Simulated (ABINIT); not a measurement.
# SnS2 (Berndtite-2T): one start, several treatments of the self-energy, part 2 of 2

How much does the gap of SnS2 (Berndtite-2T) depend on the approximation to the self-energy?

ABINIT 10.8.3; PBEsol and many-body steps on it, plane waves. Known limits of the many-body steps: not at the basis limit; exchange with frozen shells missing; no spin-orbit coupling; coarse k mesh.

So far. Step 5 (G0W0, Hybertsen-Louie plasmon pole): Against G0W0 in ABINIT (3×3×2 mesh, 106 bands, screening to 152.4 eV, Godby-Needs plasmon pole), the gap moves by −0.027 eV. Step 6 (G0W0, von der Linden-Horsch plasmon pole): Against G0W0 in ABINIT (3×3×2 mesh, 106 bands, screening to 152.4 eV, Godby-Needs plasmon pole), the gap moves by +0.071 eV.

The database entry behind the starting cell differs from later determinations by our own check (c about 0.5 % short), so it need not match the best structure at ambient conditions.

## (7) G0W0, Engel-Farid plasmon pole

Level of this step: G0W0 on PBEsol, plane waves, norm-conserving pseudopotentials (ABINIT).

Contents of run.abi:

```
acell 3*1.0 Angstrom
rprim 
  3.639000000016 -0.000000000004 0.000000000000
  -1.819500000005 3.151466444388 0.000000000000
  0.000000000000 0.000000000000 5.868000000000
ntypat 2
znucl 50 16
natom 3
typat 1 2 2
xred 
  0.000000000000 0.000000000000 0.000000000000
  0.333333333333 0.666666666667 0.250000000000
  0.666666666667 0.333333333333 0.750000000000
pp_dirpath "pseudos"
pseudos "Sn.upf, S.upf"
ecut 32
ngkpt 3 3 2
nshiftk 1
shiftk 0 0 0
kptopt 1
chksymbreak 0
istwfk *1
occopt 1
irdwfk 1
optdriver 4
nband 106
gwcalctyp 0
ecutsigx 32
symsigma 1
nkptgw 2
kptgw 
  0.0000000000 0.0000000000 0.0000000000
  0.3333333333 0.0000000000 0.5000000000
bdgw 
  11 15
  12 15
ecuteps 5.6
irdscr 1
ppmodel 4
indata_prefix "in"
outdata_prefix "out"
tmpdata_prefix "tmp"
```

The run is started by

```bash
> OMP_NUM_THREADS=1 mpirun -n 4 abinit run.abi > log
```

The program printed:

```text
.Version 10.8.3 of ABINIT. v10.8.2 released Aug 2026.

 Symmetries : space group P-3 m 1 (#164); Bravais hP (primitive hexag.)
[... echo of the input left out ...]
== DATASET  1 ==================================================================
-   mpi_nproc: 4, omp_nthreads: 1 (-1 if OMP is not activated)

--- !DatasetInfo
iteration_state: {dtset: 1, }
dimensions: {natom: 3, nkpt: 6, mband: 106, nsppol: 1, nspinor: 1, nspden: 1, mpw: 3959, }
cutoff_energies: {ecut:  32.0, pawecutdg:  -1.0, }
[...]
Band     E0 <VxcDFT>   SigX SigC(E0)      Z dSigC/dE  Sig(E)    E-E0       E
[...]
14   5.556 -12.438  -8.710  -3.472   0.798  -0.253 -12.234   0.204   5.760
       15   8.597 -10.822  -6.237  -4.254   0.808  -0.238 -10.554   0.268   8.865

== END DATASET(S) ==============================================================
================================================================================

 -outvars: echo values of variables after computation  --------
           etotal      0.0000000000E+00
            nband         106
             nkpt           6
          spgroup         164
 [... the other variables as echoed above ...]

 Calculation completed.
```

Run time: 6.3 s. Hardware: 4 MPI ranks of Arm Neoverse V1, shared host; peak memory 0.63 GiB; 25 s of CPU time.

Numbers from this step:

```
G0W0 gap on the points computed              : 2.643 eV
starting gap on the mesh                     : 1.806 eV
k of the valence top                         : 0, 0, 0
k of the conduction bottom                   : 0.3333, 0, 0.5
least direct G0W0 gap on the computed points : 2.676 eV
```

Against G0W0 in ABINIT (3×3×2 mesh, 106 bands, screening to 152.4 eV, Godby-Needs plasmon pole), the gap moves by +0.024 eV.

## (8) One-shot Hartree-Fock

This step: one-shot Hartree-Fock on PBEsol, plane waves, norm-conserving pseudopotentials.

Changes to run.abi since step 7:

```diff
@@ -25,4 +25,4 @@
 optdriver 4
-nband 106
-gwcalctyp 0
+nband 17
+gwcalctyp 5
 ecutsigx 32
@@ -36,5 +36,4 @@
   12 15
-ecuteps 5.6
-irdscr 1
-ppmodel 4
+ixc_sigma 40
+fftgw 31
 indata_prefix "in"
```

The program printed:

```text
.Version 10.8.3 of ABINIT. v10.8.2 released Aug 2026.

 Symmetries : space group P-3 m 1 (#164); Bravais hP (primitive hexag.)
[... echo of the input left out ...]
== DATASET  1 ==================================================================
-   mpi_nproc: 4, omp_nthreads: 1 (-1 if OMP is not activated)

--- !DatasetInfo
iteration_state: {dtset: 1, }
dimensions: {natom: 3, nkpt: 6, mband: 17, nsppol: 1, nspinor: 1, nspden: 1, mpw: 3959, }
cutoff_energies: {ecut:  32.0, pawecutdg:  -1.0, }
[...]
Band     E0 <VxcDFT>   SigX SigC(E0)      Z dSigC/dE  Sig(E)    E-E0       E
[...]
14   5.556 -12.438  -8.710   0.000   1.000   0.000  -8.710   3.728   9.284
       15   8.597 -10.822  -6.237   0.000   1.000   0.000  -6.237   4.585  13.182

== END DATASET(S) ==============================================================
================================================================================

 -outvars: echo values of variables after computation  --------
           etotal      0.0000000000E+00
            nband          17
             nkpt           6
          spgroup         164
 [... the other variables as echoed above ...]

 Calculation completed.
```

The job ended after 3.5 s (4 MPI ranks; peak memory 0.42 GiB).

Numbers from this step:

- quasiparticle gap on the points computed: 8.255 eV
- starting gap on the mesh: 1.806 eV
- k of the valence top: 0, 0, 0
- k of the conduction bottom: 0.3333, 0, 0.5
- least direct quasiparticle gap on the computed points: 8.621 eV

Against G0W0 in ABINIT (3×3×2 mesh, 106 bands, screening to 152.4 eV, Godby-Needs plasmon pole), the gap moves by +5.636 eV.

## (9) Screening, 3×3×2 mesh, 106 bands, screening to 152.4 eV

This step: RPA screening on PBEsol, plane waves, norm-conserving pseudopotentials.

Changes to run.abi since step 8:

```diff
@@ -24,16 +24,14 @@
 irdwfk 1
-optdriver 4
-nband 17
-gwcalctyp 5
-ecutsigx 32
-symsigma 1
-nkptgw 2
-kptgw 
-  0.0000000000 0.0000000000 0.0000000000
-  0.3333333333 0.0000000000 0.5000000000
-bdgw 
-  11 15
-  12 15
-ixc_sigma 40
-fftgw 31
+optdriver 3
+nband 106
+ecuteps 5.6
+inclvkb 2
+awtr 1
+symchi 1
+gwcalctyp 2
+nfreqre 16
+freqremax 40 eV
+nfreqim 8
+spmeth 1
+nomegasf 120
 indata_prefix "in"
```

The program printed:

```text
.Version 10.8.3 of ABINIT. v10.8.2 released Aug 2026.

 Symmetries : space group P-3 m 1 (#164); Bravais hP (primitive hexag.)
[... echo of the input left out ...]
== DATASET  1 ==================================================================
-   mpi_nproc: 4, omp_nthreads: 1 (-1 if OMP is not activated)

--- !DatasetInfo
iteration_state: {dtset: 1, }
dimensions: {natom: 3, nkpt: 6, mband: 106, nsppol: 1, nspinor: 1, nspden: 1, mpw: 3959, }
cutoff_energies: {ecut:  32.0, pawecutdg:  -1.0, }
electrons: {nelect:   2.60000000E+01, charge:   0.00000000E+00, occopt:   1.00000000E+00, tsmear:   1.00000000E-02, }

 SCREENING: Calculation of the susceptibility and dielectric matrices

 Based on a program developped by R.W. Godby, V. Olevano, G. Onida, and L. Reining.
 Incorporated in ABINIT by V. Olevano, G.-M. Rignanese, and M. Torrent.
.Using double precision arithmetic ; gwpc =  8

[... cell and pseudopotentials left out ...]
--------------------------------------------------------------------------------

 ==== K-mesh for the wavefunctions ====
 Number of points in the irreducible wedge :     6
[... list of points left out ...]
 Together with 12 symmetry operations and time-reversal symmetry
 yields    18 points in the full Brillouin Zone.

 ==== Q-mesh for the screening function ====
 Number of points in the irreducible wedge :     6
[... list of points left out ...]
 Together with 12 symmetry operations and time-reversal symmetry
 yields    18 points in the full Brillouin Zone.

 setmesh: FFT mesh size selected  =    24x   24x   40
          total number of points  =        23040

 vcoul_init : cutoff-mode = AUXILIARY_FUNCTION
 q-points for optical limit:   1
     1)      0.000010    0.000020    0.000030

- screening: taking advantage of time-reversal symmetry
- Maximum band index for partially occupied states nbvw = 13
- Remaining bands to be divided among processors   nbcw = 93
- Number of bands treated by each node ~23

 Number of electrons calculated from density =   26.0000; Expected =   26.0000
 average of density, n =  0.057252
 r_s =    1.6096
 omega_plasma =   23.0808 [eV]

 calculating chi0 at frequencies [eV] :
  1    0.000000E+00    0.000000E+00
  2    2.666667E+00    0.000000E+00
  3    5.333333E+00    0.000000E+00
[...]
23    0.000000E+00    5.878287E+01
 24    0.000000E+00    8.276693E+01

--------------------------------------------------------------------------------
  q-point number  1        q = ( 0.000000, 0.000000, 0.000000) [r.l.u.]
--------------------------------------------------------------------------------
[... chi0 elements left out ...]
  [... further frequencies ...]

 No. of calculated frequencies >  15, stop printing
 For q-point:  0.000010 0.000020 0.000030
  dielectric constant =  11.9822
  dielectric constant without local fields =  13.9058

  Average fulfillment of the sum rule on Im[epsilon] for q-point    1 :     74.89  [%]
[... wings left out ...]
  q-point number  2        q = ( 0.333333, 0.000000, 0.000000) [r.l.u.]
--------------------------------------------------------------------------------
[... chi0 elements left out ...]
  [... further frequencies ...]

 No. of calculated frequencies >  15, stop printing
  Average fulfillment of the sum rule on Im[epsilon] for q-point    2 :     82.37  [%]

 [... 4 further q-points ...]
```

Elapsed: 27 s, on 4 MPI ranks; peak memory 1.1 GiB.

This step gave:

```yaml
eps_infinity_with_local_fields_on_this_mesh_along_the_program_s_q_direction: 11.98
the_same_without_local_fields: 13.91
plasma_frequency: 23.08 eV
plane_waves_in_the_screening_matrix: 287
```

## (10) G0W0, contour deformation

This step: G0W0 on PBEsol, plane waves, norm-conserving pseudopotentials.

Changes to run.abi since step 9:

```diff
@@ -24,14 +24,16 @@
 irdwfk 1
-optdriver 3
+optdriver 4
 nband 106
+gwcalctyp 2
+ecutsigx 32
+symsigma 1
+nkptgw 2
+kptgw 
+  0.0000000000 0.0000000000 0.0000000000
+  0.3333333333 0.0000000000 0.5000000000
+bdgw 
+  11 15
+  12 15
 ecuteps 5.6
-inclvkb 2
-awtr 1
-symchi 1
-gwcalctyp 2
-nfreqre 16
-freqremax 40 eV
-nfreqim 8
-spmeth 1
-nomegasf 120
+irdscr 1
 indata_prefix "in"
```

The program printed:

```text
.Version 10.8.3 of ABINIT. v10.8.2 released Aug 2026.

 Symmetries : space group P-3 m 1 (#164); Bravais hP (primitive hexag.)
[... echo of the input left out ...]
== DATASET  1 ==================================================================
-   mpi_nproc: 4, omp_nthreads: 1 (-1 if OMP is not activated)

--- !DatasetInfo
iteration_state: {dtset: 1, }
dimensions: {natom: 3, nkpt: 6, mband: 106, nsppol: 1, nspinor: 1, nspden: 1, mpw: 3959, }
cutoff_energies: {ecut:  32.0, pawecutdg:  -1.0, }
[...]
Band     E0 <VxcDFT>   SigX SigC(E0)      Z dSigC/dE  Sig(E)    E-E0       E
[...]
15   8.597 -10.822  -6.237  -4.088   0.774  -0.292 -10.437   0.385   8.982
       15   0.000   0.000   0.000  -0.027   0.000   0.000  -0.021  -0.021  -0.021

== END DATASET(S) ==============================================================
================================================================================

 -outvars: echo values of variables after computation  --------
           etotal      0.0000000000E+00
            nband         106
             nkpt           6
          spgroup         164
 [... the other variables as echoed above ...]

 Calculation completed.
```

Elapsed: 7.6 s, on 4 MPI ranks; peak memory 0.98 GiB; 30 s of CPU time.

Numbers from this step:

```yaml
g0w0_gap_on_the_points_computed: 2.572 eV
starting_gap_on_the_mesh: 1.806 eV
k_of_the_valence_top: 0, 0, 0
k_of_the_conduction_bottom: 0.3333, 0, 0.5
least_direct_g0w0_gap_on_the_computed_points: 2.629 eV
```

Against G0W0 in ABINIT (3×3×2 mesh, 106 bands, screening to 152.4 eV, Godby-Needs plasmon pole), the gap moves by −0.047 eV.

## (11) Screening, 3×3×2 mesh, 106 bands, screening to 152.4 eV

This step: RPA screening on PBEsol, plane waves, norm-conserving pseudopotentials.

Changes to run.abi since step 10:

```diff
@@ -24,16 +24,11 @@
 irdwfk 1
-optdriver 4
+optdriver 3
 nband 106
-gwcalctyp 2
-ecutsigx 32
-symsigma 1
-nkptgw 2
-kptgw 
-  0.0000000000 0.0000000000 0.0000000000
-  0.3333333333 0.0000000000 0.5000000000
-bdgw 
-  11 15
-  12 15
 ecuteps 5.6
-irdscr 1
+inclvkb 2
+awtr 1
+symchi 1
+gwcalctyp 1
+nfreqre 0
+nfreqim 16
 indata_prefix "in"
```

The program printed:

```text
.Version 10.8.3 of ABINIT. v10.8.2 released Aug 2026.

 Symmetries : space group P-3 m 1 (#164); Bravais hP (primitive hexag.)
[... echo of the input left out ...]
== DATASET  1 ==================================================================
-   mpi_nproc: 4, omp_nthreads: 1 (-1 if OMP is not activated)

--- !DatasetInfo
iteration_state: {dtset: 1, }
dimensions: {natom: 3, nkpt: 6, mband: 106, nsppol: 1, nspinor: 1, nspden: 1, mpw: 3959, }
cutoff_energies: {ecut:  32.0, pawecutdg:  -1.0, }
[...]
No. of calculated frequencies >  15, stop printing
 For q-point:  0.000010 0.000020 0.000030
  dielectric constant =  11.8257
  dielectric constant without local fields =  13.7176

  Average fulfillment of the sum rule on Im[epsilon] for q-point    1 :     74.89  [%]
[... wings left out ...]
  q-point number  2        q = ( 0.333333, 0.000000, 0.000000) [r.l.u.]
--------------------------------------------------------------------------------
[... chi0 elements left out ...]
  [... further frequencies ...]

 No. of calculated frequencies >  15, stop printing
  Average fulfillment of the sum rule on Im[epsilon] for q-point    2 :     82.37  [%]

 [... 4 further q-points ...]
```

The job ended after 47 s (4 MPI ranks; peak memory 0.75 GiB; 3.2 min of CPU time).

Numbers from this step:

```yaml
eps_infinity_with_local_fields_on_this_mesh_along_the_program_s_q_direction: 11.83
the_same_without_local_fields: 13.72
plasma_frequency: 23.08 eV
plane_waves_in_the_screening_matrix: 287
```

## (12) G0W0, analytic continuation

This step: G0W0 on PBEsol, plane waves, norm-conserving pseudopotentials.

Changes to run.abi since step 11:

```diff
@@ -24,11 +24,18 @@
 irdwfk 1
-optdriver 3
+optdriver 4
 nband 106
+gwcalctyp 1
+ecutsigx 32
+symsigma 1
+nkptgw 2
+kptgw 
+  0.0000000000 0.0000000000 0.0000000000
+  0.3333333333 0.0000000000 0.5000000000
+bdgw 
+  11 15
+  12 15
 ecuteps 5.6
-inclvkb 2
-awtr 1
-symchi 1
-gwcalctyp 1
-nfreqre 0
-nfreqim 16
+irdscr 1
+nomegasi 12
+omegasimax 25 eV
 indata_prefix "in"
```

The program printed:

```text
.Version 10.8.3 of ABINIT. v10.8.2 released Aug 2026.

 Symmetries : space group P-3 m 1 (#164); Bravais hP (primitive hexag.)
[... echo of the input left out ...]
== DATASET  1 ==================================================================
-   mpi_nproc: 4, omp_nthreads: 1 (-1 if OMP is not activated)

--- !DatasetInfo
iteration_state: {dtset: 1, }
dimensions: {natom: 3, nkpt: 6, mband: 106, nsppol: 1, nspinor: 1, nspden: 1, mpw: 3959, }
cutoff_energies: {ecut:  32.0, pawecutdg:  -1.0, }
[...]
Band     E0 <VxcDFT>   SigX SigC(E0)      Z dSigC/dE  Sig(E)    E-E0       E
[...]
15   3.944 -10.822  -6.237  -4.097   0.786  -0.272 -10.440   0.382   4.326
       15   0.000   0.000   0.000  -0.043  -0.018  -0.029  -0.043  -0.043  -0.043

== END DATASET(S) ==============================================================
================================================================================

 -outvars: echo values of variables after computation  --------
           etotal      0.0000000000E+00
            nband         106
             nkpt           6
          spgroup         164
 [... the other variables as echoed above ...]

 Calculation completed.
```

Wall time 12 s (4 MPI ranks); peak memory 0.89 GiB; 48 s of CPU time.

Numbers from this step:

```yaml
g0w0_gap_on_the_points_computed: 2.501 eV
starting_gap_on_the_mesh: 1.806 eV
k_of_the_valence_top: 0, 0, 0
k_of_the_conduction_bottom: 0.3333, 0, 0.5
least_direct_g0w0_gap_on_the_computed_points: 2.559 eV
```

Against G0W0 in ABINIT (3×3×2 mesh, 106 bands, screening to 152.4 eV, Godby-Needs plasmon pole), the gap moves by −0.118 eV.

## (13) The runs together

Times are wall times on 4 MPI ranks of Arm Neoverse V1, shared host, good to a factor of about two. A run's time includes the screening step that it read.

```tsv
run	mesh	bands	screening cutoff (eV)	DFT gap (eV)	gap on the mesh (eV)	direct (eV)	ε∞ used	time
G0W0, Godby-Needs plasmon pole	3×3×2	106	152.4	1.806	2.619	2.676	11.83	28 s
G0W0, Hybertsen-Louie plasmon pole	3×3×2	106	152.4	1.806	2.592	2.678	11.83	27 s
G0W0, von der Linden-Horsch plasmon pole	3×3×2	106	152.4	1.806	2.690	2.748	11.83	23 s
G0W0, Engel-Farid plasmon pole	3×3×2	106	152.4	1.806	2.643	2.676	11.83	23 s
one-shot Hartree-Fock	3×3×2	-	-	1.806	8.255	8.621	-	3.5 s
G0W0, contour deformation	3×3×2	106	152.4	1.806	2.572	2.629	11.98	34 s
G0W0, analytic continuation	3×3×2	106	152.4	1.806	2.501	2.559	11.83	60 s
```

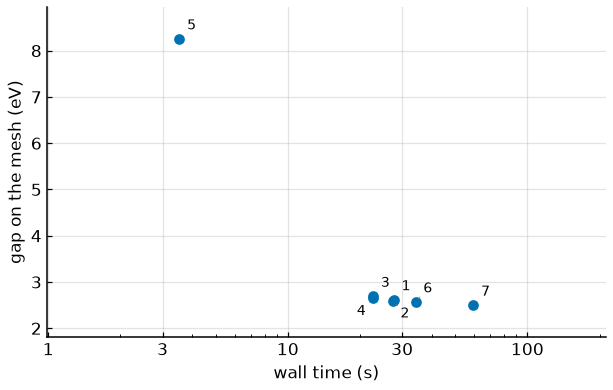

Result against wall time. Points are numbered: 1 G0W0, Godby-Needs plasmon ; 2 G0W0, Hybertsen-Louie plas; 3 G0W0, von der Linden-Horsc; 4 G0W0, Engel-Farid plasmon ; 5 one-shot Hartree-Fock; 6 G0W0, contour deformation; 7 G0W0, analytic continuatio.

## (14) What came out

```
G0W0, Godby-Needs plasmon pole           : 2.619 eV
G0W0, Hybertsen-Louie plasmon pole       : 2.592 eV
G0W0, von der Linden-Horsch plasmon pole : 2.690 eV
G0W0, Engel-Farid plasmon pole           : 2.643 eV
one-shot Hartree-Fock                    : 8.255 eV
G0W0, contour deformation                : 2.572 eV
G0W0, analytic continuation              : 2.501 eV
known limits                             : not at the basis limit; exchange with frozen shells missing; no spin-orbit coupling; coarse k mesh
```

What this shows: G0W0, Hybertsen-Louie plasmon pole: −0.027 eV against G0W0, Godby-Needs plasmon pole. G0W0, von der Linden-Horsch plasmon pole: +0.071 eV against G0W0, Godby-Needs plasmon pole. G0W0, Engel-Farid plasmon pole: +0.024 eV against G0W0, Godby-Needs plasmon pole. One-shot Hartree-Fock: +5.636 eV against G0W0, Godby-Needs plasmon pole. G0W0, contour deformation: −0.047 eV against G0W0, Godby-Needs plasmon pole. G0W0, analytic continuation: −0.118 eV against G0W0, Godby-Needs plasmon pole. Bare exchange alone opens the gap to 8.26 eV; against G0W0, correlation takes back 5.64 eV. Bands and cutoff are finite, so the gap is not at the basis limit. The miss can reach some tenths of an eV and take either sign; the mesh is an error of its own. In the G0W0 runs levels were corrected at 2 k points alone, so a gap called «on the mesh» is the least over those, and an edge elsewhere would be missed. The 3×3×2 mesh is coarse for this cell, which bears on the long-range parts of exchange and screening. The norm-conserving file of at least one element keeps a d shell over frozen s and p shells of the same row. Exchange with those shells is missing from the self-energy, an error of 0.3 to 0.9 eV in cases checked, whose sign depends on which edge lies on those atoms. The many-body steps are scalar-relativistic: spin-orbit coupling is not in them.

[Paths, hosts, dates, memory and timing lines, banners, echoed tables and standing remarks are left out of the program output.]

[Logs are printed without paths, hosts, clocks, repeated set-up lines and the standing remarks that a program may print on its own settings, such as how far it seeks lower states.]

[Runs of the session that timed out or met a known fault of the program may be left out.]

[Hosts, paths, dates, database ids (printed as entryN), source tags and the programs' standing remarks are cut or masked in the printed files.]

[G0W0 gaps are taken among the corrected bands and points alone; a level outside them can change the order at an edge.]

[Where the unnamed code stands beside ABINIT at settings called matched, ABINIT's density can come from a denser mesh and the files from another edition; pairs whose starting gaps differed by over 0.03 eV were left out, so agreement reads better than it is.]
